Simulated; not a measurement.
Two G0W0 runs on CaTiO3 (I4/mcm).

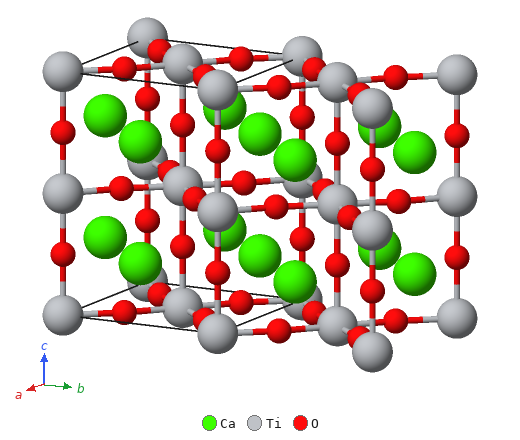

The structure (calcium green, titanium light grey, oxygen red). 1×2×1 conventional cells are drawn. Some periodic images of atoms are drawn too.

Symmetry: I4/mcm, No. 140, tetragonal system. The conventional cell has a = 5.498 Å, b = 5.498 Å, c = 7.783 Å, α = 90.00°, β = 90.00°, γ = 90.00°. Nearest to Ca lie 12 O at 2.63 to 2.87 Å. Nearest to Ti lie 6 O at 1.95 Å. Nearest to O lie 2 Ti at 1.95 Å and 4 Ca at 2.75 Å. Nearest to O lie 2 Ti at 1.95 Å and 4 Ca at 2.63 to 2.87 Å. Farther neighbours and most contacts between anions are not listed.

```xyz
10
Lattice="-2.7492 2.7492 3.8914 2.7492 -2.7492 3.8914 2.7492 2.7492 -3.8914" Properties=species:S:1:pos:R:3 pbc="T T T"
Ca    0.0000    2.7492    1.9457
Ca    2.7492    0.0000    1.9457
Ti    0.0000    0.0000    0.0000
Ti    0.0000    0.0000    3.8914
O     0.0000    0.0000    1.9457
O     0.0000    0.0000    5.8371
O     1.2558    4.0050    0.0000
O     1.4934    1.2558    0.0000
O     1.4934   -1.2558    3.8914
O     1.2558    1.4934    3.8914
```

The cell and positions come from the Crystallography Open Database and are kept as given unless a step says otherwise. PAW set soft_2, made with PBE.

The first (start LDA, 4×4×4 mesh, 124 empty bands, screening to 60 eV; 1 × NVIDIA H100 80GB HBM3 (shared by 3 runs) with 3 threads of AMD EPYC 7R13 (Zen 3), shared host) gave, on its mesh: starting gap 1.86 eV, G0W0 gap 3.68 eV, RPA ε∞ (mean) 6.49, 8.1 s.

Q: The second changes empty bands from 124 to 351 and screening cutoff (eV) from 60 to 120. What does it give?

It gave: starting gap 1.86 eV, G0W0 gap 3.54 eV, RPA ε∞ (mean) 6.43, 12 s. The G0W0 gap moves by −0.13 eV, +0.00 eV from the start and −0.13 eV from the correction. Σc changes by −0.30 eV at the valence top and −0.43 eV at the conduction bottom, and Σx − Vxc between them by +0.00 eV.

Limits: not at the basis limit.

[Paths, hosts, dates, memory and timing lines, banners, echoed tables and standing remarks are left out of the program output.]

[Logs are printed without paths, hosts, clocks, repeated set-up lines and the standing remarks that a program may print on its own settings, such as how far it seeks lower states.]

[Runs of the session that timed out or met a known fault of the program may be left out.]

[Cells called generated may have been cut or substituted from an entry of the Crystallography Open Database or the Materials Project.]

[Hosts, paths, dates, database ids (printed as entryN), source tags and the programs' standing remarks are cut or masked in the printed files.]
